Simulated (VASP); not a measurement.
# Bands of SnAs along high-symmetry lines, by element

SnAs in the cubic space group Fm3̄m, with a = 5.734 Å. Computed with r²SCAN in VASP (8 × 8 × 8 k-points). The size of the dots shows how much of each state lies on each element, as shares of the weight projected on atoms.

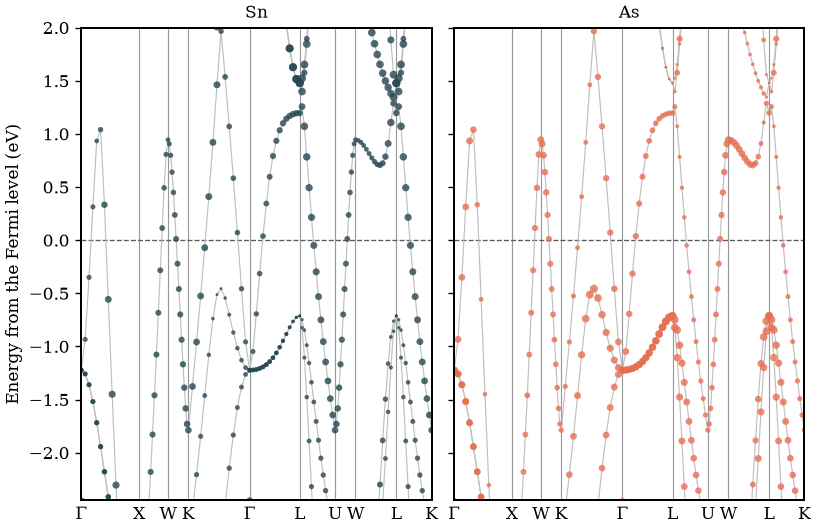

Within 0.3 eV of the Fermi level the states on these lines have 56 % of their weight on Sn and 44 % on As. The run leaves out spin–orbit coupling, which for Sn splits and shifts bands noticeably.

Cost of the run (VASP, SCF and bands, r2SCAN+rVV10, SnAs, 2 atoms, k-mesh 8×8×8, cutoff 400 eV): 6.4 min of wall time on 2 MPI ranks of AMD EPYC 7R43 (Zen 3), shared host.
